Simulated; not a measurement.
# Phonons of MgO (Periclase, Fm-3m) against volume, part 2 of 2

Does MgO (Periclase, Fm-3m) expand much on heating, by its phonons?

DFT LDA, scalar-relativistic, plane waves, PAW; PAW set soft_1.

So far, highest frequency on the path or at a solved wavevector (cm⁻¹): step 2 (phonons on a q mesh) 714.

The database entry behind the starting cell differs from later determinations by our own check (about 0.1 % long), so it need not match the best structure at ambient conditions.

## Step 4: Phonons at the other volume, volume ratio 0.97

The phonons are repeated at this volume on the same k and q meshes.

input.yaml reads:

```yaml
crystal:
  lattice:
    - [0.0, 2.0593175597, 2.0593175597]
    - [2.0593175597, 0.0, 2.0593175597]
    - [2.0593175597, 2.0593175597, 0.0]
  atoms:
    - { symbol: Mg, position: [0.0, 0.0, 0.0] }
    - { symbol: O, position: [0.5, 0.5, 0.5] }
kpoints:
  mp_grid: { grid: [8, 8, 8] }
hamiltonian:
  xc: lda
  pseudopotentials: { kind: paw, paw: { folder: soft_1 }, xc_functional: pbe }
scf:
  occupations: { method: fixed }
output:
  eigenvalues: true
phonons:
  method: dfpt
  dielectric: true
  rigid_motions: translations
  qmesh: [4, 4, 4]
  temperatures: { t_max: 1000, t_step: 50 }
  qpath:
    path:
      - [[0.0, 0.0, 0.0], [0.5, 0.0, 0.5], [0.625, 0.25, 0.625]]
      - [[0.375, 0.375, 0.75], [0.0, 0.0, 0.0], [0.5, 0.5, 0.5], [0.5, 0.25, 0.75], [0.5, 0.0, 0.5]]
    npoints: 10
```

Launch:

```
> dft run input.yaml --threads 4 --pin off --max-ram 10240MiB --backend cpu --events-out ev --progress --plain --runs-dir out
```

Numbers of over 12 decimals in the logs are rounded to 6 here.

The log of the run:

```text
[...]
Crystal: 2 atoms, lattice volume = 17.466 Å³
Basis set: ecut = 420 eV, 331 PW (Γ), exchange–correlation on 40×40×40 points (8 copies of the dense FFT grid, shifted against one another)
Bands: 12, of which v1, the nominal top of the filled ones, is band 8 counted from 1 (7 counted from 0)
Symmetry: 48 space group operations
k-points: 59 of 512 (irreducible under 8 space group operations, time reversal used)
[...]
SCF iter   1: F=—  HF=-2460.093507 eV  |F-HF|=—  |Δ(HF+E_count)|=         —  Δρ=6.81e-2  dr2=4.27e-1  ethr=3.10e-3  ⟨swp⟩=4.4  Hψ=3783  notcnv=0  defer=64
[...]
SCF iter   8: F=-2460.053114 eV  HF=-2460.053114 eV  |F-HF|=1.41e-11  |Δ(HF+E_count)|=  5.68e-10  Δρ=4.01e-7  dr2=1.69e-11  ethr=1.00e-12  ⟨swp⟩=6.2  Hψ=4333  notcnv=0
SCF 1 converged in 8 iterations: F = -2460.053114 eV  dr2 = 1.69e-11
[...]
DFPT response loops at Γ: preconditioner auto → none (the input reference at scf.mixing.eps_inf says where Resta's filter doesn't serve); β = 0.50; Broyden in place of MSR1
── the response to a field inside a basis, on 8×8×8 k-points: an SCF that follows is theirs, and a resumed run solves both again ──
Bands: 9, of which v1, the nominal top of the filled ones, is band 8 counted from 1 (7 counted from 0)
k-points: 60 of 512 (irreducible under 12 space group operations)
[...]
Eigensolver: Dense (60 Hₖ)
SCF iter   1: F=—  HF=-2460.055947 eV  |F-HF|=—  |Δ(HF+E_count)|=         —  Δρ=8.81e-4  dr2=1.82e-5  ethr=1.00e-1
[...]
SCF iter   4: F=-2460.055944 eV  HF=-2460.055944 eV  |F-HF|=9.22e-10  |Δ(HF+E_count)|=   3.76e-7  Δρ=1.17e-5  dr2=5.90e-9  ethr=9.77e-9
SCF 1 converged in 4 iterations: F = -2460.055944 eV  dr2 = 5.90e-9
[...]
NSCF: frozen V_eff on 29 k-points
[...]
SCF converged after 8 iterations
Free energy (F): -2460.053114 eV
[...]
Internal energy: -2460.053114 eV  (E = F + TS)
E sigma→0 (E₀):  -2460.053114 eV
Fermi energy:    8.542449 eV
[...]
--- Band table (eV; the first three rows and the last of 59) ---
  k-point 0: bands = [... 4 lower, -8.8187, 8.5424, 8.5424, 8.5424, 13.8876, 24.4491, 24.4491, 24.4491]
  k-point 1: bands = [... 4 lower, -8.6210, 7.5560, 8.4256, 8.4256, 14.7810, 22.7742, 24.8425, 24.8425]
  k-point 2: bands = [... 4 lower, -8.1038, 5.7276, 8.1570, 8.1570, 16.1566, 21.3275, 25.4580, 25.4580]
  k-point 58: bands = [... 4 lower, -6.9108, 5.3425, 5.3425, 6.6143, 20.4501, 20.4501, 21.2421, 24.7065]
--- Phonons (Γ-DFPT): 2 representative perturbations + reference, on 59 of 512 k-points (Σ response iterations 6) ---
  k mesh reduced under 8 symmetry operations, with k and −k counted as one. Each operation leaves every solved perturbation unchanged. A smaller set is not considered because the run solves the response to a homogeneous field
  ASR residual: 2.401e-4 → 0.000e0 eV/Å²; symmetrization residual: 1.048e-6 eV/Å²
  ASR residual per site (eV/Å²): 4.47e-5 2.40e-4
  Γ frequencies (cm⁻¹): 0.00 0.00 0.00 436.18 436.18 436.18
  ε∞ (high-frequency dielectric tensor):
        3.152302     0.000000    -0.000000
        0.000000     3.152302     0.000000
       -0.000000     0.000000     3.152302
  ε⁰ (static dielectric tensor: ions relaxed, cell fixed):
        9.016861     0.000000    -0.000000
        0.000000     9.016861     0.000000
       -0.000000     0.000000     9.016861
  ε⁰ − ε∞ (ionic part):
        5.864559     0.000000    -0.000000
        0.000000     5.864559     0.000000
       -0.000000     0.000000     5.864559
  softest optical mode at Γ: 436.18 cm⁻¹; the repairs (sum rule, projections) moved no ω² at Γ by more than (2.05 cm⁻¹)²
  Born effective charges Z* (e; rows j = field, columns β = displacement):
    site 0:
         1.95477    0.00000   -0.00000
        -0.00000    1.95477    0.00000
         0.00000   -0.00000    1.95477
    site 1:
        -1.95477   -0.00000    0.00000
         0.00000   -1.95477   -0.00000
        -0.00000    0.00000   -1.95477
  Z* charge neutrality: 1.267e-3 e pre-enforcement
  solved inside a basis spanned on kpoints, on 8×8×8 k-points, its susceptibility summed on 12×12×12: ε∞ is read to err by 6.9e-3, Z* by 1.1e-2 e (field_mesh: kpoints solves on kpoints); Z* is corrected for what the basis lacks
  optical modes at Γ without the LO–TO term, one row a degenerate level:
      ω (cm⁻¹)  modes    IR ((D/Å)²/amu)
        436.18      3            27.4117
  optical modes at Γ + LO–TO along q̂ = [1.0000, 0.0000, 0.0000]:
      ω (cm⁻¹)  modes    IR ((D/Å)²/amu)
        436.18      2            18.2745
        737.71      1             9.1372
  optical modes at Γ + LO–TO along q̂ = [0.0000, 1.0000, 0.0000]:
      ω (cm⁻¹)  modes    IR ((D/Å)²/amu)
        436.18      2            18.2745
        737.71      1             9.1372
  optical modes at Γ + LO–TO along q̂ = [0.0000, 0.0000, 1.0000]:
      ω (cm⁻¹)  modes    IR ((D/Å)²/amu)
        436.18      2            18.2745
        737.71      1             9.1372
--- Phonons (arbitrary-q DFPT): 8 irreducible q on the 4×4×4 mesh ---
[...]
interpolated dispersion: 63 rows × 6 modes
[...]
```

It took 18 s on 4 threads of Arm Neoverse V2, shared host; peak memory 0.58 GiB.

This step gave:

```yaml
sum_rule_residual_before_enforcement: 2.40e-4 eV/Å²
miss_of_the_charge_sum_rule: 0.001267 e
estimated_error_of_the_dielectric_tensor: 0.006873
estimated_error_of_the_born_charges: 0.01137 e
highest_frequency_on_the_path_or_at_a_solved_wavevector: 737.7 cm⁻¹
mean_frequency: 421.6 cm⁻¹
debye_temperature_second_moment: 814 K
logarithmic_mean_frequency: 402.5 cm⁻¹
highest_optical_mode_at_the_zone_centre_no_lo_to_term: 436.2 cm⁻¹
lowest_optical_zone_centre_mode: 436.2 cm⁻¹
mean_high_frequency_dielectric_constant: 3.152
largest_born_charge_third_of_the_trace: 1.955 e
mean_static_dielectric_constant: 9.017
top_of_the_zone_centre_spectrum_with_the_field: 737.7 cm⁻¹
lowest_mode_on_the_q_mesh_acoustic_modes_at_gamma_apart: 197.6 cm⁻¹
zero_point_energy_per_atom: 78.4 meV
```

Frequencies (cm⁻¹) solved at each irreducible wavevector; negative means imaginary. Frequencies by wavevector, by row:

```tsv
q in reciprocal lattice units	star	mode 1	mode 2	mode 3	mode 4	mode 5	mode 6
0 0 0	1	0	0	0	436.2	436.2	436.2
0 0 0.25	8	197.6	197.6	340.3	423.6	423.6	702.7
0 0 -0.5	4	301.4	301.4	391.6	391.6	566.9	595.3
0 0.25 0.25	6	221.6	221.6	356.8	460.8	460.8	641.6
0 0.25 -0.5	24	294.2	349.5	446.5	461	479.9	580.3
0 0.25 -0.25	12	293.5	330.3	399.7	438.1	496.2	609.6
0 -0.5 -0.5	3	297.3	297.3	449.1	485.6	485.6	575
0.25 -0.5 -0.25	6	368.9	392.7	392.7	469.3	531.6	531.6
```

The highest optical mode at the zone centre (no LO-TO term) is 436.2 cm⁻¹, +29.1 cm⁻¹ against the base run.

## Step 5: Relaxing at another volume, volume ratio 1.03

The volume is scaled by 1.03 and held; symmetry leaves nothing to relax, so this is a single point. The modes can then be followed against volume.

input.yaml, the sections that differ from step 4:

```yaml
crystal:
  lattice:
    - [0.0, 2.1009311463, 2.1009311463]
    - [2.1009311463, 0.0, 2.1009311463]
    - [2.1009311463, 2.1009311463, 0.0]
  atoms:
    - { symbol: Mg, position: [0.0, 0.0, 0.0] }
    - { symbol: O, position: [0.5, 0.5, 0.5] }
output:
  forces: true
  stress: true
  eigenvalues: true
# kpoints, hamiltonian, scf: as in step 4
# phonons: removed
```

The log of the run:

```text
[...]
Crystal: 2 atoms, lattice volume = 18.547 Å³
Basis set: ecut = 420 eV, 339 PW (Γ)
Bands: 12, of which v1, the nominal top of the filled ones, is band 8 counted from 1 (7 counted from 0)
Symmetry: 48 space group operations
[...]
k-points: 29 of 512
[...]
--- Band table (eV; the first three rows and the last of 29) ---
  k-point 0: bands = [... 4 lower, -9.2639, 7.7720, 7.7720, 7.7720, 12.5049, 23.3525, 23.3525, 23.3525]
  k-point 1: bands = [... 4 lower, -9.0859, 6.8066, 7.6665, 7.6665, 13.4089, 21.6972, 23.7098, 23.7098]
  k-point 2: bands = [... 4 lower, -8.6226, 5.0717, 7.4241, 7.4241, 14.8222, 20.1780, 24.2026, 24.2026]
  k-point 28: bands = [... 4 lower, -7.5556, 4.7655, 4.7655, 5.9578, 19.2776, 19.2776, 19.7346, 23.1273]
[key lines of the parts left out:]
SCF converged after 7 iterations
Free energy (F): -2460.054079 eV
Fermi energy:    7.771956 eV
P = ⅓ Tr σ = -4.8001 GPa (-48.001 kbar)
```

It took 0.26 s on 4 threads; peak memory 0.25 GiB; 0.61 s of CPU time.

Numbers from this step:

| Property | Result |
| --- | --- |
| pressure | -4.800 GPa |
| gap on the k-mesh | 4.733 eV |
| volume per atom | 9.273 Å³ |
| direct gap on mesh | 4.733 eV |

The run ends at a pressure of -4.80 GPa.

## Step 6: Phonons at the other volume, volume ratio 1.03

The phonons are repeated at this volume on the same k and q meshes.

input.yaml, the sections that differ from step 5:

```yaml
output:
  eigenvalues: true
phonons:
  method: dfpt
  dielectric: true
  rigid_motions: translations
  qmesh: [4, 4, 4]
  temperatures: { t_max: 1000, t_step: 50 }
  qpath:
    path:
      - [[0.0, 0.0, 0.0], [0.5, 0.0, 0.5], [0.625, 0.25, 0.625]]
      - [[0.375, 0.375, 0.75], [0.0, 0.0, 0.0], [0.5, 0.5, 0.5], [0.5, 0.25, 0.75], [0.5, 0.0, 0.5]]
    npoints: 10
# crystal, kpoints, hamiltonian, scf: as in step 5
```

The log of the run:

```text
[...]
Crystal: 2 atoms, lattice volume = 18.547 Å³
Basis set: ecut = 420 eV, 339 PW (Γ), exchange–correlation on 40×40×40 points (8 copies of the dense FFT grid, shifted against one another)
Bands: 12, of which v1, the nominal top of the filled ones, is band 8 counted from 1 (7 counted from 0)
Symmetry: 48 space group operations
k-points: 59 of 512 (irreducible under 8 space group operations, time reversal used)
[...]
optical modes at Γ + LO–TO along q̂ = [0.0000, 1.0000, 0.0000]:
      ω (cm⁻¹)  modes    IR ((D/Å)²/amu)
        379.04      2            18.7597
        692.12      1             9.3798
  optical modes at Γ + LO–TO along q̂ = [0.0000, 0.0000, 1.0000]:
      ω (cm⁻¹)  modes    IR ((D/Å)²/amu)
        379.04      2            18.7597
        692.12      1             9.3798
--- Phonons (arbitrary-q DFPT): 8 irreducible q on the 4×4×4 mesh ---
[...]
interpolated dispersion: 63 rows × 6 modes
[...]
[key lines of the parts left out:]
SCF converged after 8 iterations
Free energy (F): -2460.054080 eV
Fermi energy:    7.771938 eV
```

The job ended after 20 s (4 threads; peak memory 0.58 GiB; 75 s of CPU time).

Numbers from this step:

```yaml
sum_rule_residual_before_enforcement: 3.74e-5 eV/Å²
miss_of_the_charge_sum_rule: 6.29e-4 e
estimated_error_of_the_dielectric_tensor: 0.006925
estimated_error_of_the_born_charges: 0.01087 e
highest_frequency_on_the_path_or_at_a_solved_wavevector: 692.1 cm⁻¹
mean_frequency: 385 cm⁻¹
debye_temperature_second_moment: 745 K
logarithmic_mean_frequency: 367.2 cm⁻¹
highest_optical_mode_at_the_zone_centre_no_lo_to_term: 379.0 cm⁻¹
lowest_optical_zone_centre_mode: 379.0 cm⁻¹
mean_high_frequency_dielectric_constant: 3.216
largest_born_charge_third_of_the_trace: 1.981 e
mean_static_dielectric_constant: 10.72
top_of_the_zone_centre_spectrum_with_the_field: 692.1 cm⁻¹
lowest_mode_on_the_q_mesh_acoustic_modes_at_gamma_apart: 176.7 cm⁻¹
zero_point_energy_per_atom: 71.6 meV
```

The highest optical mode at the zone centre (no LO-TO term) is 379.0 cm⁻¹, -28.0 cm⁻¹ against the base run.

## Step 7: Grüneisen parameters

The Grüneisen parameter of a mode is minus the logarithmic change of its frequency with volume, −d ln ω / d ln V; weighted by heat capacity it gives the expansion.

This step gave:

- bulk modulus: 172.7 GPa

Phonon branches along the path, in cm⁻¹:

```tsv
point	branch 1	branch 2	branch 3	branch 4	branch 5	branch 6
Γ	0	0	0	407	407	714
X	292	292	431	456	456	553
U	299	390	406	425	497	528
jump to K	299	390	406	425	497	528
Γ	0	0	0	407	407	714
L	283	283	369	369	551	574
W	352	381	381	448	506	506
X	292	292	431	456	456	553
```

The same for volume x 0.97:

```tsv
point	branch 1	branch 2	branch 3	branch 4	branch 5	branch 6
Γ	0	0	0	436	436	738
X	297	297	449	486	486	575
U	310	403	421	452	521	552
K	310	403	421	452	521	552
Γ	0	0	0	436	436	738
L	301	301	392	392	567	595
W	369	393	393	469	532	532
X	297	297	449	486	486	575
```

The same for volume x 1.03:

```tsv
point	branch 1	branch 2	branch 3	branch 4	branch 5	branch 6
Γ	0	0	0	379	379	692
X	286	286	411	429	429	534
U	289	377	388	399	475	508
K	289	377	388	399	475	508
Γ	0	0	0	379	379	692
L	266	266	348	348	536	555
W	336	367	367	428	483	483
X	286	286	411	429	429	534
```

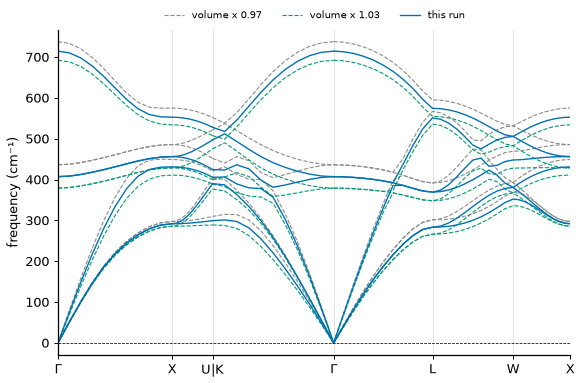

Phonon branches along the path; dashed: volume x 0.97 and volume x 1.03.

Mode Grueneisen parameter -dln(w)/dln(V), modes matched by rank; at Γ the acoustic branches take the value of a neighbouring point of the path. Mode grüneisen parameters along the path, in :

```tsv
point	branch 1	branch 2	branch 3	branch 4	branch 5	branch 6
Γ	0.39	0.39	2.20	2.34	2.34	1.06
X	0.66	0.66	1.48	2.08	2.08	1.24
U	1.16	1.13	1.33	2.05	1.54	1.40
jump to K	1.16	1.13	1.33	2.05	1.54	1.40
Γ	2.52	0.39	1.33	2.34	2.34	1.06
L	2.07	2.07	1.97	1.97	0.94	1.17
W	1.55	1.13	1.13	1.53	1.60	1.60
X	0.66	0.66	1.48	2.08	2.08	1.24
```

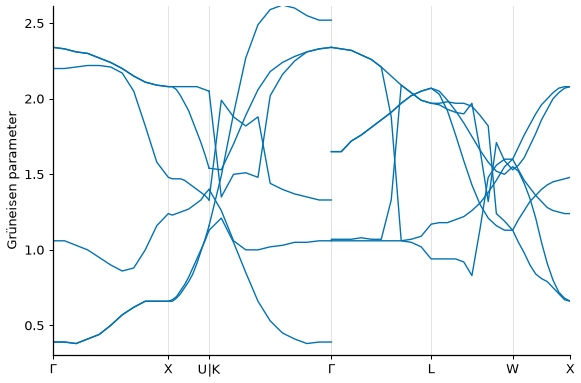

Mode grüneisen parameters along the path.

(dS/dlnV)/C_V. Table of thermodynamic Grueneisen parameter by temperature:

```tsv
temperature (K)	thermodynamic Grueneisen parameter
50	1.42
100	1.50
150	1.53
200	1.54
250	1.54
300	1.54
350	1.54
400	1.53
450	1.53
500	1.53
550	1.53
600	1.53
650	1.53
700	1.53
750	1.53
800	1.53
850	1.53
900	1.53
950	1.53
1000	1.53
```

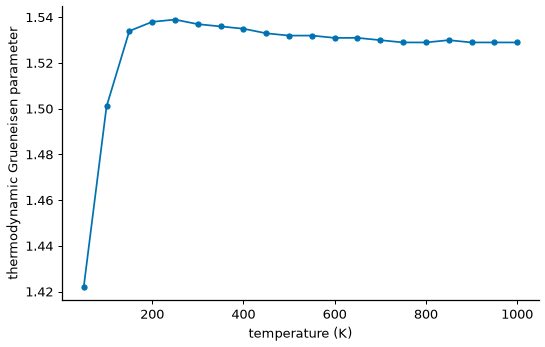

Thermodynamic Grueneisen parameter, plotted against temperature.

Gamma C_V/(B V) at the static volume. Table of volume expansion by temperature:

```tsv
temperature (K)	volume expansion (1e-6/K)
50	0.62
100	6.17
150	14.6
200	21.7
250	26.6
300	30.1
350	32.4
400	34.1
450	35.4
500	36.3
550	37.0
600	37.6
650	38.0
700	38.4
750	38.6
800	38.9
850	39.1
900	39.2
950	39.4
1000	39.5
```

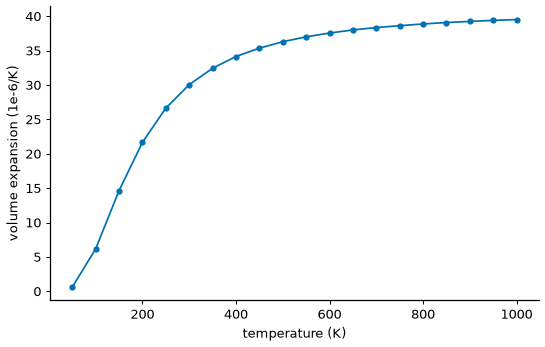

Volume expansion, plotted against temperature.

## Step 8: What came out

| Quantity | Value |
| --- | --- |
| bulk modulus | 173 GPa |
| gap deformation potential | -10.2 eV |
| thermodynamic Grüneisen parameter at 300 K | 1.537 |
| volume expansion at 300 K, estimated | 30.05 × 10⁻⁶ K⁻¹ |

By this estimate the volume grows by 30.1 × 10⁻⁶ per kelvin at 300 K. Without the field, the highest optical mode at Γ goes from 436 to 379 cm⁻¹ as the cell grows, a Grüneisen parameter of 2.34. Mode parameters on the path run from 0.38 to 2.6, with a median of 1.5. Branches are matched by rank, so values near crossings are rough. The expansion is the Grüneisen estimate at the static volume, with the static bulk modulus. The PAW files were made for PBE and serve the other functionals too.

[Logs are printed without paths, hosts, clocks, repeated set-up lines and the standing remarks that a program may print on its own settings, such as how far it seeks lower states.]

[Hosts, paths, dates, database ids (printed as entryN), source tags and the programs' standing remarks are cut or masked in the printed files.]
